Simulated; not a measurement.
## Single-point calculation of AlO3

System: AlO3 (P-1, 8 atoms in the cell).
Method: DFT PBE, scalar-relativistic, plane waves, PAW, spin-polarised.

The structure derives from a Materials Project entry. Figures and captions count atoms from 1; the log counts them from 0 in places.

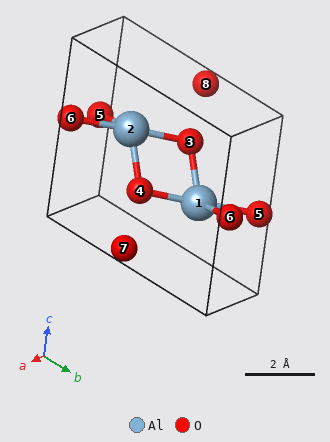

The structure as given in the input (ball-and-stick view of the cell of the calculation, seen slightly off an axis; atoms are numbered from 1 in the order of the input). An atom can appear more than once, as a periodic image.

## Input file
```yaml
crystal:
  lattice:
    - [4.99219, 0.0, 0.0]
    - [-0.406769, 5.515513, 0.0]
    - [-2.415344, -2.518409, 4.292723]
  atoms:
    - { symbol: Al, position: [0.387875, 0.69419, 0.388034] }
    - { symbol: Al, position: [0.612125, 0.30581, 0.611966] }
    - { symbol: O, position: [0.486546, 0.621799, 0.702969], spin: 1.0 }
    - { symbol: O, position: [0.513454, 0.378201, 0.297031], spin: 1.0 }
    - { symbol: O, position: [0.290004, 0.024438, 0.497779], spin: 1.0 }
    - { symbol: O, position: [0.709996, 0.975562, 0.502221], spin: 1.0 }
    - { symbol: O, position: [0.929699, 0.4516, 0.063885], spin: 1.0 }
    - { symbol: O, position: [0.070301, 0.5484, 0.936115], spin: 1.0 }
basis:
  ecutwfc: 420
kpoints:
  mp_grid: { grid: [4, 4, 4] }
hamiltonian:
  xc: pbe
scf:
  occupations: { method: gaussian, width: 0.1 }
  lower_state_search: "off"
output:
  forces: true
  stress: true
  eigenvalues: true
  populations: true
magnetization:
  spin_polarized: true
```

Run as:
```bash
dft run input.yaml --threads 2 --pin off --max-ram 5120MiB --backend cpu --events-out ev --progress --plain --runs-dir out
```

## The program's output
```
Engine: dft, x86_64-unknown-linux-gnu
Pseudopotentials: kind: paw
Pseudopotential: Al, paw, valence charge 3, recommended cutoff 420 eV (normal), Al.paw
Pseudopotential: O, paw, valence charge 6, recommended cutoff 420 eV (normal), O.paw
Functional definition: PBE
  parameter kappa = 0.804
  parameter beta = 0.06672455060314922
  exchange = pbe_x(kappa = kappa, mu = beta*pi^2/3)
  correlation = pbe_c(beta = beta)
Crystal: 8 atoms, lattice volume = 118.198 Å³
Basis set: ecut = 420 eV, 2317 PW (Γ), exchange–correlation on 72×80×80 points (8 copies of the dense FFT grid, shifted against one another)
Bands: 32, of which v1, the nominal top of the filled ones, is band 21 counted from 1 (20 counted from 0)
Symmetry: 2 space group operations
Space group: P-1 (ITA 2), of the structure as read, at distance tolerance 4.9e-5 Å
Magnetic group: BNS 2.4 (UNI 4), of the structure as read, at distance tolerance 4.9e-5 Å
k-points: 36 of 64
Non-local potential: Al, projectors of the file, l = 0: 2, l = 1: 2, l = 2: 1
Non-local potential: O, projectors of the file, l = 0: 2, l = 1: 2, l = 2: 1
PAW form: soft (Blöchl's): semilocal exchange-correlation on the pseudo side does not see the compensation charge
PAW one-centre angular grid: Al, 110 points (default); XC on 64 Gauss nodes
PAW one-centre angular grid: O, 110 points (default); XC on 64 Gauss nodes
Initial density: superposition of atomic densities (chi_scale 0.1, normalization cell, long waves kept (reshape's long-wave potential 0.02 eV rms))
Starting moments: Σ|m| = 6 μB on 6 of 8 sites
Initial wavefunctions: pseudopotential atomic-orbital guess
Functional: x = pbe(κ = 0.804, μ = 0.2195149727645171), c = pbe(β = 0.06672455060314922)
SCF iter   1: F=—  HF=-4477.380924 eV  |F-HF|=—  |Δ(HF+E_count)|=         —  Δρ=1.02e-1 (↑7.49e-2 ↓1.02e-1)  dr2=4.16e1  dr2_m=2.38e0  M=2.000 μB ∫|m|=2.342 μB  β_m=0.30  ethr=3.10e-3  ⟨swp⟩=6.6  Hψ=10944  notcnv=0  defer=8
preconditioner: auto → Kerker (q_TF=auto, 2.296 Å⁻¹)  [metal: Δε(μ)=0.023 eV  Ē_g=16.148 eV  σ=0.100 eV  W_gap=0.13  n_scr=22 (ndim 8)  ℏωp=22.1 eV  f_vac=0.114  D(μ)=4.81/eV (n_scr^D=40)]
spin=Collinear: Kerker preconditioning applied to the charge; magnetization (m = ρ↑ − ρ↓) channel mixes plain (no charge-response kernel on spin).
SCF iter   2: F=—  HF=-4474.347032 eV  |F-HF|=—  |Δ(HF+E_count)|=    3.03e0  Δρ=8.24e-2 (↑4.36e-2 ↓8.24e-2)  dr2=1.06e1  dr2_m=1.25e0  M=2.757 μB ∫|m|=3.003 μB  β_m=0.30  ethr=3.10e-3  ⟨swp⟩=3.0  Hψ=5109  notcnv=0  defer=377
SCF iter   3: F=—  HF=-4473.740383 eV  |F-HF|=—  |Δ(HF+E_count)|=   6.07e-1  Δρ=4.23e-2 (↑2.94e-2 ↓4.23e-2)  dr2=2.55e0  dr2_m=6.23e-1  M=3.527 μB ∫|m|=3.706 μB  β_m=0.30  ethr=3.10e-3  ⟨swp⟩=2.2  Hψ=4457  notcnv=0  defer=341
SCF iter   4: F=—  HF=-4473.691267 eV  |F-HF|=—  |Δ(HF+E_count)|=   4.91e-2  Δρ=3.52e-2 (↑2.14e-2 ↓3.52e-2)  dr2=1.94e0  dr2_m=4.67e-1  M=3.959 μB ∫|m|=4.119 μB  β_m=0.30  ethr=3.10e-3  ⟨swp⟩=2.0  Hψ=3267  notcnv=0  defer=347
SCF iter   5: F=—  HF=-4473.541734 eV  |F-HF|=—  |Δ(HF+E_count)|=   1.50e-1  Δρ=1.52e-2 (↑1.49e-2 ↓1.52e-2)  dr2=3.26e-1  dr2_m=1.82e-1  M=3.898 μB ∫|m|=4.060 μB  β_m=0.30  ethr=3.10e-3  ⟨swp⟩=2.4  Hψ=3580  notcnv=0  defer=352
SCF iter   6: F=—  HF=-4473.572568 eV  |F-HF|=—  |Δ(HF+E_count)|=   3.08e-2  Δρ=1.20e-2 (↑1.03e-2 ↓1.20e-2)  dr2=1.65e-1  dr2_m=1.06e-1  M=3.812 μB ∫|m|=3.985 μB  β_m=0.30  ethr=7.75e-4  ⟨swp⟩=2.0  Hψ=2788  notcnv=0  defer=356
Mixer restart at iter 6: flushing history
spin-set hold released at iteration 6 (site moments contracting): the magnetisation degrees of freedom join the quasi-Newton model from the next iteration; the mixer history was flushed
SCF iter   7: F=—  HF=-4473.602059 eV  |F-HF|=—  |Δ(HF+E_count)|=   2.95e-2  Δρ=9.43e-3 (↑9.17e-3 ↓9.43e-3)  dr2=1.63e-1  dr2_m=6.80e-2  M=3.951 μB ∫|m|=4.122 μB  β_m=0.41  ethr=3.92e-4  ⟨swp⟩=1.2  Hψ=2361  notcnv=0  defer=356
SCF iter   8: F=—  HF=-4473.632883 eV  |F-HF|=—  |Δ(HF+E_count)|=   3.08e-2  Δρ=1.48e-2 (↑5.14e-3 ↓1.48e-2)  dr2=3.50e-1  dr2_m=6.65e-2  M=3.808 μB ∫|m|=3.995 μB  β_m=0.14  ethr=3.89e-4  ⟨swp⟩=2.0  Hψ=2124  notcnv=0  defer=356
SCF iter   9: F=—  HF=-4473.630428 eV  |F-HF|=—  |Δ(HF+E_count)|=   2.46e-3  Δρ=4.91e-3 (↑4.31e-3 ↓4.91e-3)  dr2=3.58e-2  dr2_m=1.74e-2  M=3.947 μB ∫|m|=4.128 μB  β_m=0.24  ethr=3.89e-4  ⟨swp⟩=1.2  Hψ=2649  notcnv=0  defer=362
SCF iter  10: F=—  HF=-4473.639339 eV  |F-HF|=—  |Δ(HF+E_count)|=   8.91e-3  Δρ=3.14e-3 (↑2.42e-3 ↓3.14e-3)  dr2=1.73e-2  dr2_m=6.25e-3  M=3.986 μB ∫|m|=4.175 μB  β_m=0.49  ethr=8.52e-5  ⟨swp⟩=1.8  Hψ=3012  notcnv=0  defer=364
SCF iter  11: F=—  HF=-4473.643797 eV  |F-HF|=—  |Δ(HF+E_count)|=   4.46e-3  Δρ=2.03e-3 (↑2.03e-3 ↓1.20e-3)  dr2=4.70e-3  dr2_m=1.79e-3  M=3.999 μB ∫|m|=4.200 μB  β_m=0.74  ethr=4.12e-5  ⟨swp⟩=2.0  Hψ=3758  notcnv=0  defer=369
SCF iter  12: F=—  HF=-4473.644365 eV  |F-HF|=—  |Δ(HF+E_count)|=   5.67e-4  Δρ=1.04e-3 (↑1.04e-3 ↓7.62e-4)  dr2=1.38e-3  dr2_m=5.49e-4  M=3.999 μB ∫|m|=4.197 μB  β_m=0.87  ethr=1.12e-5  ⟨swp⟩=1.0  Hψ=2154  notcnv=0  defer=368
SCF iter  13: F=—  HF=-4473.645090 eV  |F-HF|=—  |Δ(HF+E_count)|=   7.25e-4  Δρ=1.06e-3 (↑2.38e-4 ↓1.06e-3)  dr2=2.16e-3  dr2_m=2.70e-4  M=3.998 μB ∫|m|=4.192 μB  β_m=0.82  ethr=3.28e-6  ⟨swp⟩=2.1  Hψ=3343  notcnv=0  defer=368
SCF iter  14: F=—  HF=-4473.645042 eV  |F-HF|=—  |Δ(HF+E_count)|=   4.80e-5  Δρ=5.11e-4 (↑2.69e-4 ↓5.11e-4)  dr2=7.79e-4  dr2_m=6.53e-5  M=3.997 μB ∫|m|=4.192 μB  β_m=0.74  ethr=3.28e-6  ⟨swp⟩=1.0  Hψ=1992  notcnv=0  defer=368
SCF iter  15: F=—  HF=-4473.645013 eV  |F-HF|=—  |Δ(HF+E_count)|=   2.94e-5  Δρ=1.23e-4 (↑1.23e-4 ↓1.12e-4)  dr2=1.27e-5  dr2_m=9.79e-6  M=3.997 μB ∫|m|=4.191 μB  β_m=0.87  ethr=1.85e-6  ⟨swp⟩=1.0  Hψ=1958  notcnv=0  defer=368
SCF iter  16: F=—  HF=-4473.645017 eV  |F-HF|=—  |Δ(HF+E_count)|=   4.68e-6  Δρ=1.02e-4 (↑6.76e-5 ↓1.02e-4)  dr2=3.07e-5  dr2_m=3.51e-6  M=3.997 μB ∫|m|=4.192 μB  β_m=0.87  ethr=3.03e-8  ⟨swp⟩=2.0  Hψ=3418  notcnv=0  defer=368
SCF iter  17: F=—  HF=-4473.645017 eV  |F-HF|=—  |Δ(HF+E_count)|=   5.22e-8  Δρ=4.40e-5 (↑3.00e-5 ↓4.40e-5)  dr2=1.76e-6  dr2_m=9.70e-7  M=3.997 μB ∫|m|=4.192 μB  β_m=0.93  ethr=3.03e-8  ⟨swp⟩=1.8  Hψ=2802  notcnv=0  defer=368
SCF iter  18: F=—  HF=-4473.645018 eV  |F-HF|=—  |Δ(HF+E_count)|=   3.43e-7  Δρ=1.31e-5 (↑6.39e-6 ↓1.31e-5)  dr2=3.81e-7  dr2_m=4.67e-8  M=3.997 μB ∫|m|=4.192 μB  β_m=0.97  ethr=4.18e-9  ⟨swp⟩=2.5  Hψ=3294  notcnv=0  defer=369
SCF iter  19: F=—  HF=-4473.645018 eV  |F-HF|=—  |Δ(HF+E_count)|=   5.27e-8  Δρ=9.86e-6 (↑2.00e-6 ↓9.86e-6)  dr2=1.91e-7  dr2_m=2.23e-8  M=3.997 μB ∫|m|=4.192 μB  β_m=0.98  ethr=9.07e-10  ⟨swp⟩=2.5  Hψ=3298  notcnv=0  defer=369
SCF iter  20: F=-4473.645018 eV  HF=-4473.645018 eV  |F-HF|=2.38e-8  |Δ(HF+E_count)|=   1.88e-9  Δρ=4.59e-6 (↑9.26e-7 ↓4.59e-6)  dr2=3.63e-8  dr2_m=4.73e-9  M=3.997 μB ∫|m|=4.192 μB  ethr=2.38e-10  ⟨swp⟩=11.0  Hψ=9983  notcnv=0
SCF 1 converged in 20 iterations: F = -4473.645018 eV  dr2 = 3.63e-8
  greatest PAW one-centre occupation: 0.881 electrons in one spin orbital (limit 2), on the O atom at site 7 (counted from 0), in its partial waves of l = 0
```

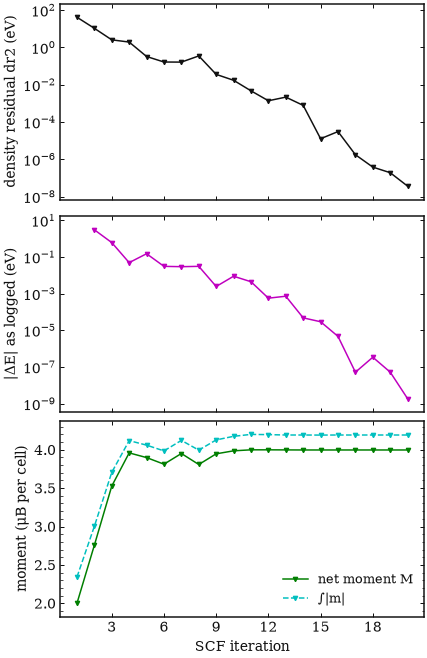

Convergence of the self-consistent field: density residual dr2, size of the energy change and magnetic moment against the SCF iteration. The residual falls unevenly and jumps up by a factor of two or more 2 times on the way down. The net moment goes from 2.0 to 4.0 μB per cell.

```
SCF converged after 20 iterations
Magnetization: 3.9970 μB (22.9985 up, 19.0015 down)
Absolute magnetization: 4.1938 μB (∫|ρ↑−ρ↓|, with the PAW one-centre terms)
Spin contamination: 0.0141 ħ² per cell (⟨S²⟩ above its minimum at these occupations)
Per-site moments (μB) at R_I (Å): [(-0.006801726578467395, 0.7500812402966817), (-0.00680172657846736, 0.7500812402966818), (0.6288029059296047, 0.7500812402966817), (0.628802905929605, 0.7500812402966818), (0.6694449597872428, 0.7518315504821175), (0.6694449597872428, 0.7518315504821173), (0.31439187038117705, 0.5798730014671977), (0.3143918703811771, 0.5798730014671977)]
Free energy (F): -4473.645018 eV
Harris-Foulkes:  -4473.645018 eV  (|F-HF|=2.38e-8)
Internal energy: -4473.630464 eV  (E = F + TS)
E sigma→0 (E₀):  -4473.637741 eV
Entropy (-TS):   -0.014553 eV (-1.819 meV/atom)
Fermi energy:    0.690961 eV
--- Per-component energies (eV) ---
  E_band       = -270.273165
  E_kinetic    = 1089.843291
  E_local      = -3030.176005  (includes V_loc(G=0)·N_el)
  E_nonlocal   = 309.763603
  E_hartree    = 1097.461136
  E_xc         = -517.459189
  E_vxc        = -616.055368  (∫ρ·V_xc dr)
  E_paw        = -1880.511496  (= ΣΔE_a)
  E_vpaw       = -218.584857  (= ΣTr[D̂ρ^β])
  E_aug_tail   = 0.014146  (compensation charges beyond the density's cutoff)
  E_ewald      = -1542.565950
  E_smearing   = -0.014553  (= −TS)
  E_closure    = 0.000000  (closes the sum)
  Σ components = -4473.645018   (vs F -4473.645018, Δ=0.00e0)
--- Forces (eV/Å), atoms counted from 1 ---
  atom   1  Al     0.01016129     0.00844049     0.02867608
  atom   2  Al    -0.01016129    -0.00844049    -0.02867608
  atom   3  O      0.07145172    -0.03078686    -0.09809095
  atom   4  O     -0.07145172     0.03078686     0.09809095
  atom   5  O      0.04963100    -0.04744121    -0.00673250
  atom   6  O     -0.04963100     0.04744121     0.00673250
  atom   7  O      0.23655588     0.25334450    -0.13206357
  atom   8  O     -0.23655588    -0.25334450     0.13206357
  max |Σ_I F_I| component: 0.00e0 eV/Å
--- Stress (GPa, compression-positive) ---
        0.235906      -0.142268       0.307426
       -0.142242      -0.180339       0.033215
        0.307415       0.033207      -0.046040
  P = ⅓ Tr σ = 0.0032 GPa (0.032 kbar)
--- Band table (eV; the first three rows and the last of 72) ---
  k-point 0 ↑: bands = ["-22.7068", "-17.8764", "-17.2429", "-15.8346", "-15.6857", "-14.3750", "-6.9248", "-5.4933", "-5.1968", "-3.8958", "-3.8920", "-3.5112", "-2.6732", "-1.9929", "-1.6206", "-1.4793", "-1.1870", "-0.9653", "-0.7689", "-0.3516", "-0.1735", "0.0515", "0.5098", "6.0001", "6.1338", "9.9844", "11.0039", "11.8069", "12.1507", "12.5961", "13.1917", "13.3004"]
  k-point 1 ↑: bands = ["-22.7001", "-17.8909", "-17.2581", "-15.8456", "-15.6747", "-14.3722", "-6.6694", "-5.4911", "-5.1525", "-4.2073", "-3.8309", "-3.4663", "-2.4823", "-2.2509", "-1.9716", "-1.4098", "-1.3574", "-0.8052", "-0.6078", "-0.3317", "-0.2589", "0.0511", "0.5090", "5.8981", "6.9967", "10.1026", "10.8145", "11.0503", "11.5416", "12.4065", "13.0034", "13.2252"]
  k-point 2 ↑: bands = ["-22.6933", "-17.9052", "-17.2730", "-15.8570", "-15.6638", "-14.3696", "-6.2996", "-5.5430", "-5.0974", "-4.5721", "-3.7878", "-3.4004", "-2.5292", "-2.2340", "-2.2242", "-1.5703", "-1.3324", "-0.6308", "-0.5016", "-0.4174", "-0.2942", "0.0471", "0.5086", "5.8339", "8.4596", "9.3132", "10.1839", "10.9151", "11.1990", "12.4791", "12.7790", "13.5607"]
  k-point 35 ↓: bands = ["-22.1096", "-16.4462", "-16.4033", "-14.6081", "-14.5920", "-13.5472", "-6.3857", "-5.0768", "-4.0061", "-3.0626", "-2.3964", "-2.1023", "-1.8762", "-1.7148", "-1.3988", "-0.6969", "-0.2832", "-0.1567", "0.7131", "0.7148", "1.1628", "1.7451", "1.9469", "6.2816", "8.7292", "10.0990", "10.8039", "10.8453", "11.0247", "11.5140", "13.3547", "13.6730"]
--- Löwdin populations: 8 sites ---
  site symbol       q [e]    m [muB]
     0     Al      1.6352    -0.0670
     1     Al      1.6352    -0.0670
     2      O      6.5415     0.7798
     3      O      6.5415     0.7798
     4      O      6.5143     0.8238
     5      O      6.5143     0.8238
     6      O      6.1630     0.4743
     7      O      6.1630     0.4743
  spilling = 0.006956 (of n_electrons = 42.000000)
```

## File populations.tsv
```
# site	symbol	l	j	q_up	q_dn
# orbitals = lowdin
# n_electrons = 42.000000
# spilling = 0.006956
0	Al	0_3S	-	0.237722	0.256571
0	Al	1_3P	-	0.546354	0.594551
1	Al	0_3S	-	0.237722	0.256571
1	Al	1_3P	-	0.546354	0.594551
2	O	0_2S	-	0.869675	0.862397
2	O	1_2P	-	2.790951	2.018455
3	O	0_2S	-	0.869675	0.862397
3	O	1_2P	-	2.790951	2.018455
4	O	0_2S	-	0.871785	0.863035
4	O	1_2P	-	2.797225	1.982221
5	O	0_2S	-	0.871785	0.863035
5	O	1_2P	-	2.797225	1.982221
6	O	0_2S	-	0.880309	0.874514
6	O	1_2P	-	2.438333	1.969816
7	O	0_2S	-	0.880309	0.874514
7	O	1_2P	-	2.438333	1.969816
```

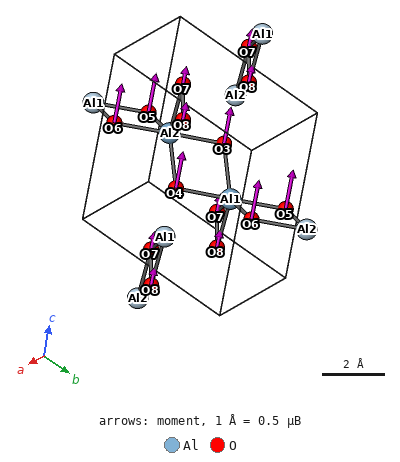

Magnetic moments of the sites as pink arrows (ball-and-stick view of the cell of the calculation, seen slightly off an axis; neighbours outside the cell are drawn fainter; atoms are numbered from 1 in the order of the input); small moments hardly show. The run is collinear, so the axis drawn is arbitrary. Site moments: O5, O6 (0.67 μB); O3, O4 (0.63 μB); O7, O8 (0.31 μB). They are counted near the atoms and needn't add up to the moment of the cell.

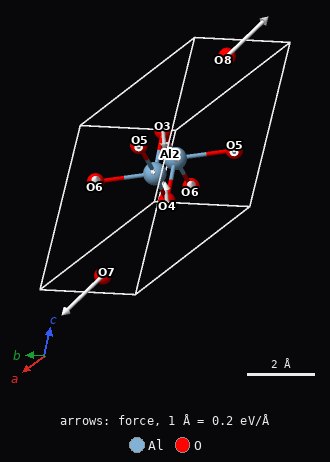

Forces on the atoms as white arrows (ball-and-stick view of the cell of the calculation, seen at an oblique angle; atoms are numbered from 1 in the order of the input). The largest act on O7, O8 (0.37 eV/Å); O3, O4 (0.13 eV/Å). The geometry is not a stationary point of this energy.

## Key numbers

```json
{"quantity": "outcome", "value": "converged"}
{"quantity": "space group (tolerance 0.01 Å)", "value": "P-1 (2)"}
{"quantity": "electrons treated", "value": "42"}
{"quantity": "free energy", "value": "−4473.6450 eV"}
{"quantity": "Fermi energy", "value": "0.691 eV"}
{"quantity": "gap on the k-point mesh", "value": "none (metallic)"}
{"quantity": "net moment of the cell", "value": "4.00 μB"}
{"quantity": "integrated absolute moment", "value": "4.19 μB"}
{"quantity": "pressure", "value": "0.00 GPa"}
{"quantity": "largest force (length of the vector)", "value": "0.371 eV/Å"}
{"quantity": "hardware", "value": "2 threads of Intel Xeon @ 2.50GHz (Skylake/Cascade Lake), 189 GiB of memory available, shared host"}
{"quantity": "wall time", "value": "29 s (CPU time 54 s)"}
{"quantity": "peak memory", "value": "0.53 GiB"}
```
